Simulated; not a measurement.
**Optical response of CdTe**

Wanted: where CdTe starts to absorb, how strongly, and its refractive index. The cell comes from an older database entry, whose edges can differ from later determinations, mostly by under a per cent.

Calculated with an electronic-structure code; DFT, PBE, plane-wave PAW, default files, scalar-relativistic, independent-particle optical response without local fields.

The database entry behind the starting cell differs from later determinations by our own check (an axis about 1.1 % short against later determinations), so it need not match the best structure at ambient conditions.

**1. The structure**

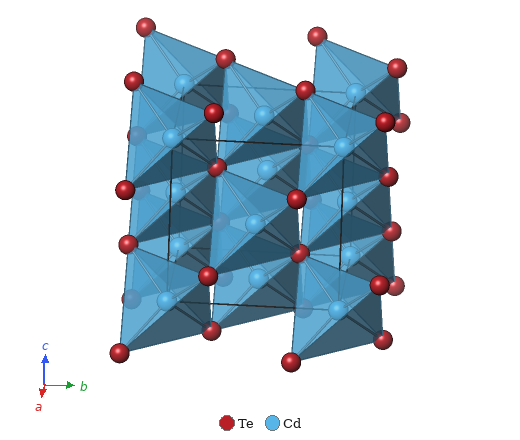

The cell as given, slightly off an axis (tellurium red, cadmium blue). This picture shows the conventional cell, with its axes. Some periodic images of atoms are drawn too.

As a file:

```cif
data_structure
_symmetry_space_group_name_H-M 'P 1'
_symmetry_Int_Tables_number 1
_cell_length_a 4.5326
_cell_length_b 4.5326
_cell_length_c 4.5326
_cell_angle_alpha 60.000
_cell_angle_beta 60.000
_cell_angle_gamma 60.000
_cell_volume 65.84
loop_
_atom_site_label
_atom_site_type_symbol
_atom_site_fract_x
_atom_site_fract_y
_atom_site_fract_z
_atom_site_occupancy
Te1 Te 0.75000 0.75000 0.75000 1
Cd2 Cd 0.00000 0.00000 0.00000 1
```

**2. Ground state and bands**

The self-consistent density comes first; it also tells whether there is a gap, which decides the occupations and the need for a Drude term.

This step: DFT, PBE, plane-wave PAW, default files, scalar-relativistic, ground state.

input.yaml

```yaml
crystal:
  lattice:
    - [0.0, 3.205, 3.205]
    - [3.205, 0.0, 3.205]
    - [3.205, 3.205, 0.0]
  atoms:
    - { symbol: Te, position: [0.75, 0.75, 0.75] }
    - { symbol: Cd, position: [0.0, 0.0, 0.0] }
kpoints:
  mp_grid: { grid: [7, 7, 7] }
  band_path:
    path:
      - [[0.0, 0.0, 0.0], [0.5, 0.0, 0.5], [0.5, 0.25, 0.75], [0.375, 0.375, 0.75], [0.0, 0.0, 0.0], [0.5, 0.5, 0.5], [0.625, 0.25, 0.625], [0.5, 0.25, 0.75], [0.5, 0.5, 0.5], [0.375, 0.375, 0.75]]
      - [[0.625, 0.25, 0.625], [0.5, 0.0, 0.5]]
    npoints: 5
scf:
  occupations: { method: fermi_dirac, width: 0.05 }
  n_extra_bands: 6
hamiltonian:
  xc: pbe
  pseudopotentials: { kind: paw }
output:
  forces: true
  stress: true
  populations: true
  write_bands: true
```

Launch:

```console
$ dft run input.yaml --threads 4 --pin off --max-ram 8192MiB --backend cpu --events-out ev --progress --plain --runs-dir out
```

Numbers of over 12 decimals in the logs are rounded to 6 here.

The program printed:

```text
scf.n_extra_bands = 6 over 18 filled bands (N_el = 36.0): the run solves 24 bands
Engine: dft, aarch64-unknown-linux-gnu
Pseudopotentials: kind: paw
Pseudopotential: Te, paw, valence charge 16, recommended cutoff 420 eV (normal), Te.paw
Pseudopotential: Cd, paw, valence charge 20, recommended cutoff 420 eV (normal), Cd.paw
Functional definition: PBE
  parameter kappa = 0.804
  parameter beta = 0.066725
  exchange = pbe_x(kappa = kappa, mu = beta*pi^2/3)
  correlation = pbe_c(beta = beta)
Crystal: 2 atoms, lattice volume = 65.844 Å³
Basis set: ecut = 420 eV, 1243 PW (Γ), exchange–correlation on 64×64×64 points (8 copies of the dense FFT grid, shifted against one another)
Bands: 24, of which v1, the nominal top of the filled ones, is band 18 counted from 1 (17 counted from 0)
Symmetry: 24 space group operations
Space group: F-43m (ITA 216), of the structure as read, at distance tolerance 4.0e-5 Å
k-points: 20 of 343 (time reversal used)
Non-local potential: Te, projectors of the file, l = 0: 2, l = 1: 2, l = 2: 2, l = 3: 2
Non-local potential: Cd, projectors of the file, l = 0: 3, l = 1: 2, l = 2: 2, l = 3: 1
PAW form: soft (Blöchl's): semilocal exchange-correlation on the pseudo side does not see the compensation charge
PAW one-centre angular grid: Te, 590 points (default); XC on 64 Gauss nodes
PAW one-centre angular grid: Cd, 590 points (default); XC on 64 Gauss nodes
Initial density: superposition of atomic densities (neutral atoms: chi_scale 0, normalization atom), corrected by the library's trained network
Initial wavefunctions: pseudopotential atomic-orbital guess
Functional: x = pbe(κ = 0.804, μ = 0.219515), c = pbe(β = 0.066725)
SCF iter   1: F=—  HF=-15235.257881 eV  |F-HF|=—  |Δ(HF+E_count)|=         —  Δρ=1.36e-3  dr2=2.95e-3  ethr=1.77e-3  ⟨swp⟩=6.1  Hψ=2302  notcnv=0  defer=5
preconditioner: auto → none  [insulator: Δε(μ)=0.855 eV  Ē_g=12.930 eV  σ=0.050 eV  W_gap=1.00  n_scr=14 (ndim 8)  ℏωp=19.4 eV  f_vac=0.179  D(μ)=0.00/eV (n_scr^D=0)  ε∞_Penn≈3.3]
SCF iter   2: F=—  HF=-15235.257147 eV  |F-HF|=—  |Δ(HF+E_count)|=   7.34e-4  Δρ=5.19e-4  dr2=1.86e-4  ethr=8.19e-6  ⟨swp⟩=2.0  Hψ=859  notcnv=0  defer=21
SCF iter   3: F=—  HF=-15235.257195 eV  |F-HF|=—  |Δ(HF+E_count)|=   4.84e-5  Δρ=2.06e-4  dr2=2.96e-5  ethr=5.17e-7  ⟨swp⟩=2.6  Hψ=750  notcnv=0  defer=21
SCF iter   4: F=—  HF=-15235.257224 eV  |F-HF|=—  |Δ(HF+E_count)|=   2.81e-5  Δρ=6.80e-5  dr2=2.84e-6  ethr=8.21e-8  ⟨swp⟩=2.0  Hψ=628  notcnv=0  defer=21
SCF iter   5: F=—  HF=-15235.257232 eV  |F-HF|=—  |Δ(HF+E_count)|=   8.42e-6  Δρ=1.66e-5  dr2=1.22e-7  ethr=7.88e-9  ⟨swp⟩=2.0  Hψ=632  notcnv=0  defer=21
SCF iter   6: F=-15235.257232 eV  HF=-15235.257232 eV  |F-HF|=2.64e-9  |Δ(HF+E_count)|=   5.32e-7  Δρ=1.72e-6  dr2=1.16e-9  ethr=2.78e-10  ⟨swp⟩=9.3  Hψ=2276  notcnv=0
SCF 1 converged in 6 iterations: F = -15235.257232 eV  dr2 = 1.16e-9
  greatest PAW one-centre occupation: 1.000 electrons in one spin orbital (limit 2), on the Cd atom at site 1 (counted from 0), in its partial waves of l = 0
NSCF: frozen V_eff on 52 k-points
SCF converged after 6 iterations
Free energy (F): -15235.257232 eV
Harris-Foulkes:  -15235.257232 eV  (|F-HF|=2.64e-9)
Internal energy: -15235.257231 eV  (E = F + TS)
E sigma→0 (E₀):  -15235.257232 eV
Entropy (-TS):   -0.000002 eV (-0.001 meV/atom)
Fermi energy:    8.406608 eV
--- Per-component energies (eV) ---
  E_band       = -775.989532
  E_kinetic    = 686.481081
  E_local      = -5346.869446  (includes V_loc(G=0)·N_el)
  E_nonlocal   = -276.798338
  E_hartree    = 2704.016788
  E_xc         = -301.589979
  E_vxc        = -326.551986  (∫ρ·V_xc dr)
  E_paw        = -8745.751831  (= ΣΔE_a)
  E_vpaw       = -920.285222  (= ΣTr[D̂ρ^β])
  E_aug_tail   = -0.000205  (compensation charges beyond the density's cutoff)
  E_ewald      = -3954.745301
  E_smearing   = -0.000002  (= −TS)
  E_closure    = 0.000000  (closes the sum)
  Σ components = -15235.257232   (vs F -15235.257232, Δ=0.00e0)
--- Forces (eV/Å), atoms counted from 1 ---
  atom   1  Te     0.00000000     0.00000000    -0.00000000
  atom   2  Cd    -0.00000000     0.00000000    -0.00000000
  max |Σ_I F_I| component: 9.25e-17 eV/Å
--- Stress (GPa, compression-positive) ---
        4.243186       0.000000      -0.000000
        0.000000       4.243186       0.000000
       -0.000000       0.000000       4.243186
  P = ⅓ Tr σ = 4.2432 GPa (42.432 kbar)
--- Band table (eV; the first three rows and the last of 20) ---
  k-point 0: bands = [... 14 lower, -0.1710, 7.9393, 7.9393, 7.9393, 8.8121, 12.5347, 12.5347, 12.5347, ... 2 higher]
  k-point 1: bands = [... 14 lower, -0.1723, 6.4680, 7.7526, 7.7526, 9.7778, 12.5833, 12.8122, 12.8122, ... 2 higher]
  k-point 2: bands = [... 14 lower, -0.1705, 4.7229, 7.3950, 7.3950, 9.9649, 13.1542, 13.1542, 13.7571, ... 2 higher]
  k-point 19: bands = [... 14 lower, 0.4248, 3.6112, 5.2845, 6.0113, 11.6631, 12.7962, 13.9008, 14.6953, ... 2 higher]
--- Löwdin populations: 2 sites ---
  site symbol       q [e]
     0     Te     16.9324
     1     Cd     18.8457
  spilling = 0.006163 (of n_electrons = 36.000000)
```

The job ended after 1.7 s (4 threads of Arm Neoverse V2, shared host; peak memory 0.37 GiB).

Numbers from this step:

| Property | Result |
| --- | --- |
| free energy | -15235.2572 eV |
| Fermi energy | 8.407 eV |
| gap by band count | 0.8728 eV |
| electrons | 36 |
| symmetry operations | 24 |
| pressure | 4.243 GPa |
| volume | 65.84 Å³ |
| gap on the path | 0.8728 eV |
| least direct gap on the path | 0.8728 eV |

There is a gap, 0.87 eV on the path, so no carriers' term is needed. The cell is left with a pressure of 4.2 GPa, as it stands unrelaxed at this level.

Electronic bands along the path, in eV, zero at the Fermi level; v1 is the highest filled band, c1 the lowest empty one:

```tsv
point	v4	v3	v2	v1	c1	c2	c3	c4
Γ	-8.58	-0.47	-0.47	-0.47	0.41	4.13	4.13	4.13
X	-8.05	-4.93	-2.44	-2.44	2.08	2.21	8.53	8.84
W	-7.96	-4.81	-2.92	-2.80	3.90	4.21	5.14	5.83
K	-8.00	-4.83	-3.17	-2.10	2.42	4.10	6.95	7.08
Γ	-8.58	-0.47	-0.47	-0.47	0.41	4.13	4.13	4.13
L	-8.20	-5.08	-1.29	-1.29	1.39	4.73	4.73	6.61
U	-8.00	-4.83	-3.17	-2.10	2.42	4.10	6.95	7.08
W	-7.96	-4.81	-2.92	-2.80	3.90	4.21	5.14	5.83
L	-8.20	-5.08	-1.29	-1.29	1.39	4.73	4.73	6.61
K	-8.00	-4.83	-3.17	-2.10	2.42	4.10	6.95	7.08
jump to U	-8.00	-4.83	-3.17	-2.10	2.42	4.10	6.95	7.08
X	-8.05	-4.93	-2.44	-2.44	2.08	2.21	8.53	8.84
```

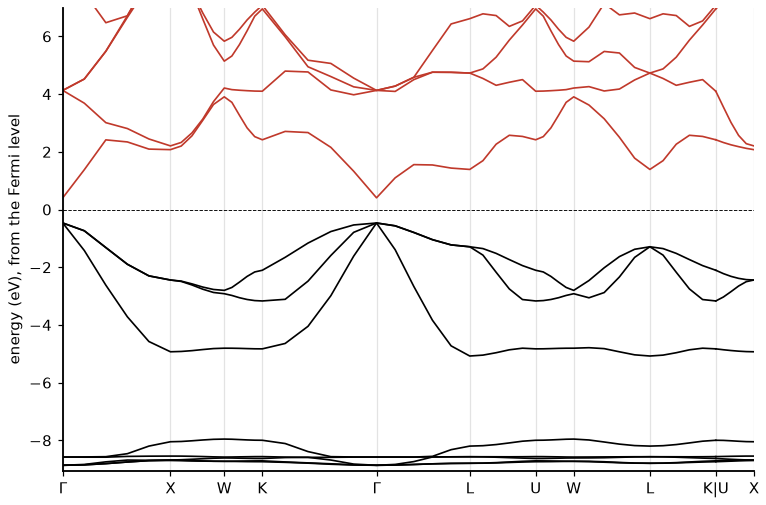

Electronic bands along the path; lines of filled and empty bands in two colours.

**3. Spectrum**

The spectrum is a sum over vertical transitions between filled and empty bands at the fixed density, so many empty bands are needed.

This step: DFT, PBE, plane-wave PAW, default files, scalar-relativistic, independent-particle optical response without local fields.

input.yaml, the sections that differ from step 2:

```yaml
kpoints:
  mp_grid: { grid: [7, 7, 7] }
scf:
  occupations: { method: fixed }
output:
  optics:
    e_range: [0, 14]
    de: 0.05
    sigma: 0.1
    nscf_kmesh: { grid: [6, 6, 6] }
    bands: { spectra_wanted_up_to: 14 }
# crystal, hamiltonian: as in step 2
```

The program printed:

```text
[...]
Crystal: 2 atoms, lattice volume = 65.844 Å³
Basis set: ecut = 420 eV, 1243 PW (Γ)
Bands: 22, of which v1, the nominal top of the filled ones, is band 18 counted from 1 (17 counted from 0)
Symmetry: 24 space group operations
[...]
k-points: 20 of 343 (time reversal used)
[...]
SCF iter   1: F=—  HF=-15235.257783 eV  |F-HF|=—  |Δ(HF+E_count)|=         —  Δρ=1.37e-3  dr2=2.98e-3  ethr=1.77e-3  ⟨swp⟩=4.9  Hψ=1709  notcnv=0  defer=36
[...]
SCF iter   8: F=-15235.257238 eV  HF=-15235.257238 eV  |F-HF|=7.28e-12  |Δ(HF+E_count)|=  1.82e-11  Δρ=9.62e-8  dr2=3.34e-12  ethr=1.00e-12  ⟨swp⟩=6.1  Hψ=1688  notcnv=0
SCF 1 converged in 8 iterations: F = -15235.257238 eV  dr2 = 3.34e-12
[...]
NSCF: frozen V_eff on 16 k-points
[...]
output.optics: what the bands over the 39 summed would add to eps1, eps2 and the energy-loss function is held between a lower and an upper bound (8 Lanczos steps). eps1, eps2 and their loss function (loss_summed_bands) are given on every row as the summed bands alone make them. Along an axis, on a row where the two bounds hold the loss function to about 1 % of the greater of itself and 0.5 % of |1/eps|, its cell (loss_completed) is given, with the completed eps1 and eps2 that it is formed of (a cell that is left empty reads nan in the table and null in the record). The two bounds hold it so along every axis on all 281 rows up to 14.000 eV. [rest of the remark cut]
SCF converged after 8 iterations
Free energy (F): -15235.257238 eV
[...]
Internal energy: -15235.257238 eV  (E = F + TS)
E sigma→0 (E₀):  -15235.257238 eV
Fermi energy:    7.939282 eV
[...]
--- Band table (eV; the first three rows and the last of 20) ---
  k-point 0: bands = [... 14 lower, -0.1710, 7.9393, 7.9393, 7.9393, 8.8121, 12.5347, 12.5347, 12.5347]
  k-point 1: bands = [... 14 lower, -0.1723, 6.4680, 7.7526, 7.7526, 9.7778, 12.5833, 12.8122, 12.8122]
  k-point 2: bands = [... 14 lower, -0.1705, 4.7229, 7.3950, 7.3950, 9.9649, 13.1542, 13.1542, 13.7571]
  k-point 19: bands = [... 14 lower, 0.4247, 3.6112, 5.2845, 6.0113, 11.6630, 12.7961, 13.9008, 14.6952]
```

Run time: 6.2 s. Hardware: 4 threads; peak memory 0.62 GiB.

This step gave:

```
electronic dielectric constant ε∞, mean over x, y and z (by symmetry where fewer were run)                                                          : 9.002
absorption onset, first axis (α over 10⁴ cm⁻¹, or the direct gap if that lies higher)                                                               : 0.9508 eV
main peak of Im epsilon, first axis                                                                                                                 : 4.532 eV
photocurrent from vertical transitions in a film 500 nm thick on a perfect mirror (two passes), AM1.5G, no front reflection, all carriers collected : 48.82 mA/cm²
least direct gap on the mesh                                                                                                                        : 0.8728 eV
bands summed                                                                                                                                        : 39
spectra valid up to                                                                                                                                 : 22.39 eV
program's estimate of the k-sum error in Im epsilon                                                                                                 : 0.37 %
electrons in the f-sum                                                                                                                              : 15.11
```

The Im ε, any direction has structure finer than the step of the table below, so its rows give means over 1 eV, whole bins alone (the curve runs from 0 to 14 eV). Peaks (eV: height): 2.8: 9.83, 4.5: 22.3, 5.8: 10.8.

Table of Im ε, any direction by photon energy; means over each step:

```tsv
photon energy (eV)	Im ε, any direction
1	0.751
2	2.55
3	8.13
4	9.63
5	11.6
6	7.97
7	4.16
8	2.11
9	1.44
10	1.03
11	0.951
12	0.668
13	0.726
```

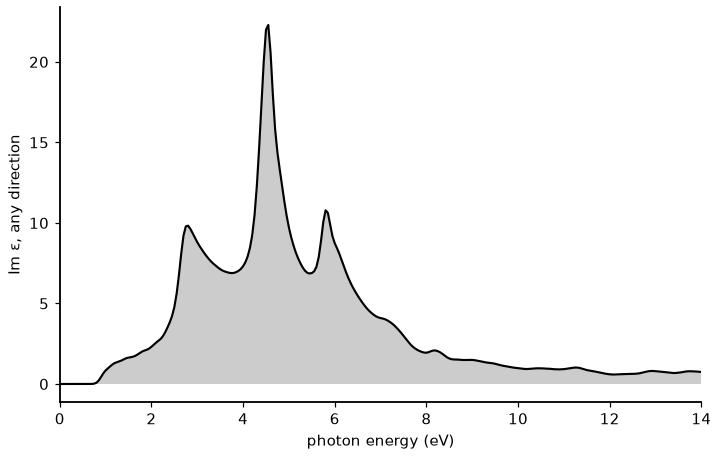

Im ε, any direction against photon energy.

Table of Re ε, any direction by photon energy:

```tsv
photon energy (eV)	Re ε, any direction
0	9.00
1	10.3
2	11.1
3	8.15
4	9.36
5	-3.05
6	-2.99
7	-2.81
8	-1.91
9	-1.13
10	-0.665
11	-0.190
12	-0.0853
13	0.191
14	0.133
```

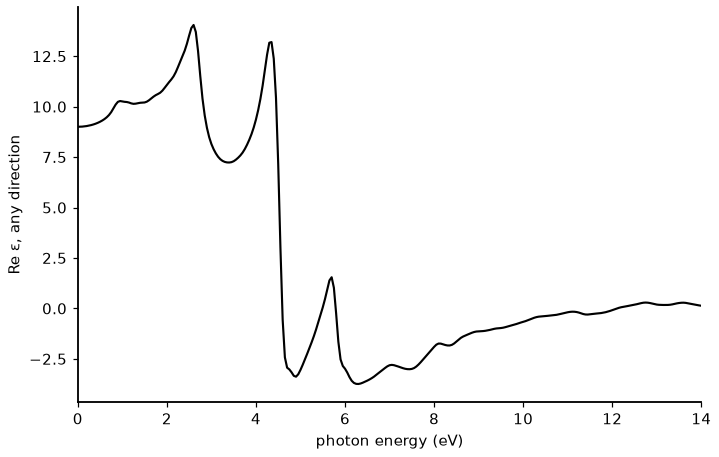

Re ε, any direction, plotted against photon energy.

Values under 1 per cm are given as 1. Table of absorption coefficient, any direction by photon energy:

```tsv
photon energy (eV)	absorption coefficient, any direction (1/cm)
0	1
1	13299
2	69950
3	4.2e5
4	4.5e5
5	1.3e6
6	1.5e6
7	1.4e6
8	1.2e6
9	1.1e6
10	9.8e5
11	8.4e5
12	7.2e5
13	7.4e5
14	7.9e5
```

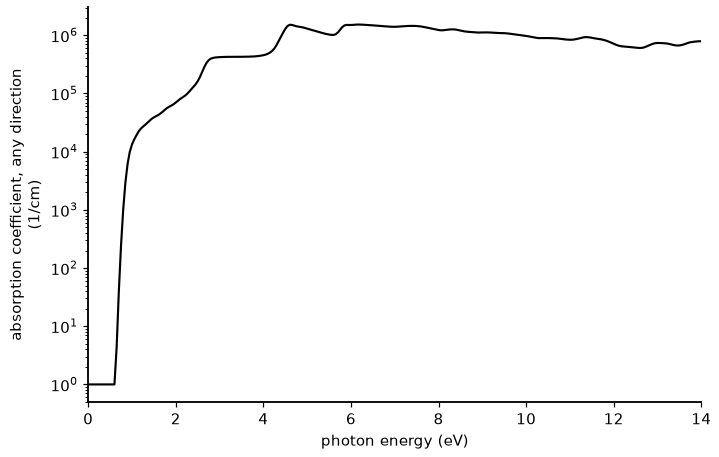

Absorption coefficient, any direction, plotted against photon energy.

The loss function −Im 1/ε at q → 0, any direction by energy loss; read off at these points:

```tsv
energy loss (eV)	loss function −Im 1/ε at q → 0, any direction
0.50	0
1.00	0.00794
1.50	0.0153
2.00	0.0180
2.50	0.0232
3.00	0.0612
3.50	0.0685
4.00	0.0518
4.50	0.0411
5.00	0.0937
5.50	0.145
6.00	0.102
6.50	0.128
7.00	0.166
7.50	0.167
8.00	0.262
8.50	0.304
9.00	0.425
9.50	0.498
10.00	0.698
10.50	0.893
11.00	1.04
11.50	1.04
12.00	1.63
12.10	1.70
12.50	1.47
13.00	1.19
13.35	1.34
13.50	1.25
14.00	1.30
```

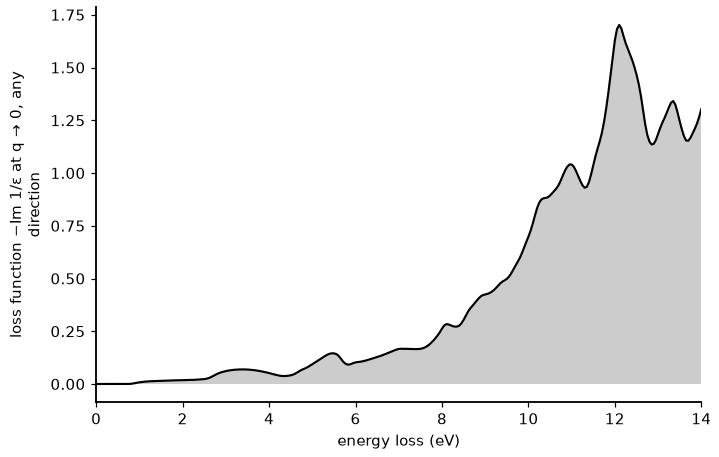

Loss function −Im 1/ε at q → 0, any direction, plotted against energy loss.

Table of refractive index n and extinction k by photon energy:

```tsv
photon energy (eV)	n	k
0	3.00	0
1	3.21	0.131
2	3.35	0.345
3	3.17	1.39
4	3.26	1.12
5	1.89	2.57
6	1.77	2.47
7	1.04	1.97
8	0.638	1.52
9	0.609	1.23
10	0.511	0.962
11	0.613	0.752
12	0.511	0.589
13	0.711	0.561
14	0.666	0.558
```

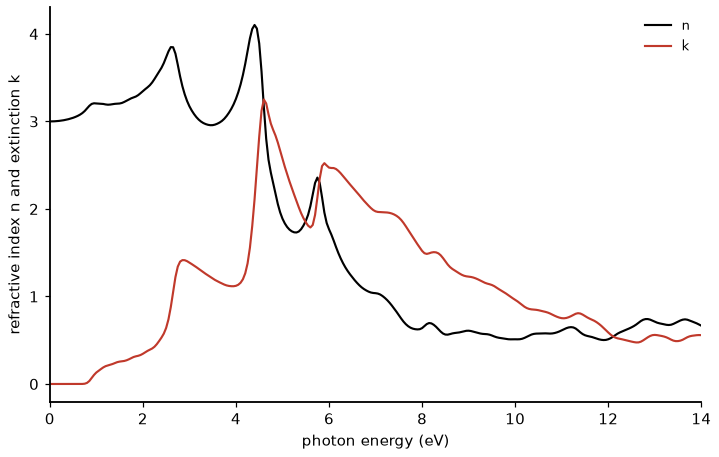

Refractive index n and extinction k against photon energy.

Optical constants at common wavelengths, from n + ik = √ε:

```tsv
wavelength (nm)	n	k	R (%)	1/α
1064	3.20	0.194	27.6	436 nm
800	3.21	0.259	27.8	246 nm
633	3.33	0.334	29.3	151 nm
532	3.55	0.477	32.2	89 nm
365	2.96	1.242	31.3	23 nm
308	3.30	1.128	33.2	22 nm
248	1.89	2.573	49.5	7.7 nm
```

Rows near the edge hang on the gap, which this functional as a rule makes too small, and phonon-assisted absorption is left out.

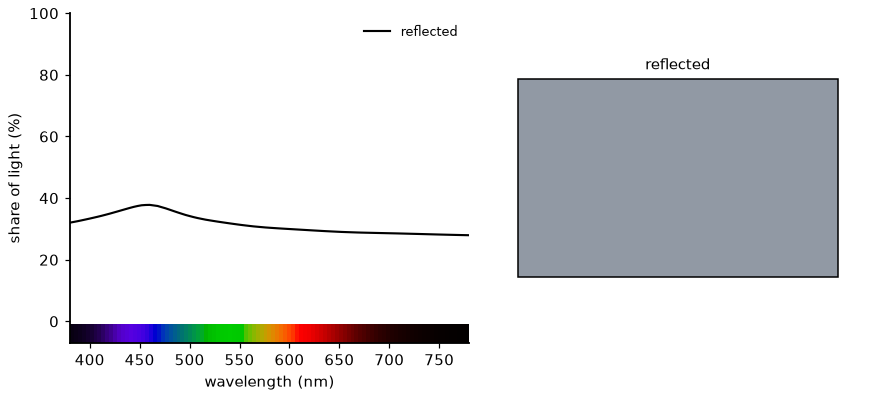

Light reflected across the visible range, with the colour that it makes of daylight (sRGB).

In reflection the computed colour is faintly blue: x = 0.295, y = 0.311, luminous reflectivity 32 %.

The f-sum over the summed bands holds 15.1 of the cell's 36 electrons outside the frozen cores, 18 of which lie in bands more than 12 eV below the Fermi level, whose transitions come at higher energies. Up to 14 eV the strength has a mean oscillator energy of 4.8 eV, close to the main peak.

**4. Results**

```
gap on the path                                                                                                                                     : 0.873 eV
least direct gap on the path                                                                                                                        : 0.873 eV
electronic dielectric constant ε∞, mean over x, y and z (by symmetry where fewer were run) (independent particles)                                  : 9.00
absorption onset, first axis (α over 10⁴ cm⁻¹, or the direct gap if that lies higher)                                                               : 0.951 eV
main peak of Im epsilon, first axis                                                                                                                 : 4.53 eV
photocurrent from vertical transitions in a film 500 nm thick on a perfect mirror (two passes), AM1.5G, no front reflection, all carriers collected : 48.8 mA/cm²
```

What this shows: At this level (PBE, independent particles) CdTe has ε∞ = 9.00 and n = 3.15 at 1550 nm; absorption sets in near 1.0 eV, and Im ε peaks at 4.5 eV. The gap on the path is direct, 0.87 eV. The absorption coefficient passes 10⁴ cm⁻¹ at 0.95 eV, in the infrared, so it absorbs across the visible. Distinct maxima of Im ε, read by a parabola through the highest points, lie at 2.78 eV (9.8), 4.53 eV (22) and 5.82 eV (11). The f-sum over the summed bands holds 15.1 of the cell's 36 electrons outside the frozen cores, 18 of which lie in bands more than 12 eV below the Fermi level, whose transitions come at higher energies. Up to 14 eV the strength has a mean oscillator energy of 4.8 eV, close to the main peak. In reflection the computed colour is faintly blue: x = 0.295, y = 0.311, luminous reflectivity 32 %. Excitons and phonon-assisted transitions are missing, and so are local fields; PBE gaps are as a rule too small, which pulls the onset down and ε∞ up. In the base run ε includes the program's bounded estimate of what the bands above those summed add. Spin-orbit coupling is left out although heavy atoms are present.

[Logs are printed without paths, hosts, clocks, repeated set-up lines and the standing remarks that a program may print on its own settings, such as how far it seeks lower states.]

[Hosts, paths, dates, database ids (printed as entryN), source tags and the programs' standing remarks are cut or masked in the printed files.]
